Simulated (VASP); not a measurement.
# Spin-resolved density of states of Sr₂NiWO₆

Sr₂NiWO₆, tetragonal, space group I4/m (No. 87), with a = 5.550 Å and c = 7.949 Å. An r²SCAN calculation by VASP (9 × 9 × 9 k-points). Moments: Ni 1.7 μB, on a single atom of the cell; whether another order lies lower isn't shown here. Projections count the spheres around the atoms.

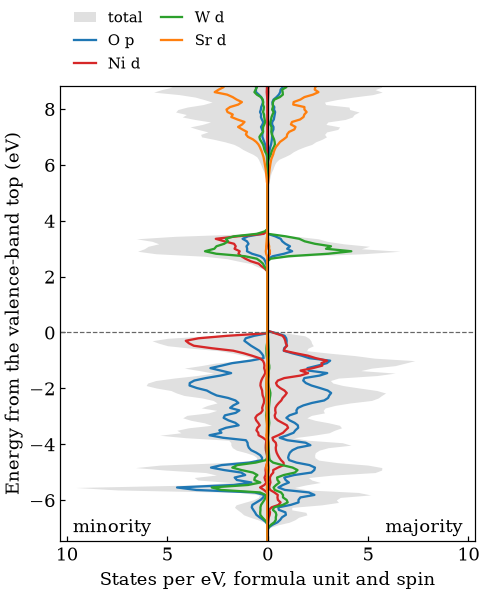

Filled majority states outnumber filled minority ones by 2.00 per formula unit: that is the net spin moment in μB. The gap is 2.2 eV wide, both spins counted. Averaged over filled and empty states, the Ni d states of the two spins are centred at −2.2 and 0.2 eV, an exchange splitting of 2.4 eV.

r²SCAN as a rule gives too small a gap. Spin–orbit coupling is left out; with W it would split and shift some states.

Run time: 18 min on 8 MPI ranks of Intel Xeon Platinum 8259CL at 2.50GHz (Skylake/Cascade Lake), shared host (VASP, SCF and DOS, r2SCAN, spin-polarised, Sr2NiWO6, 10 atoms, k-mesh 9×9×9, cutoff 520 eV).
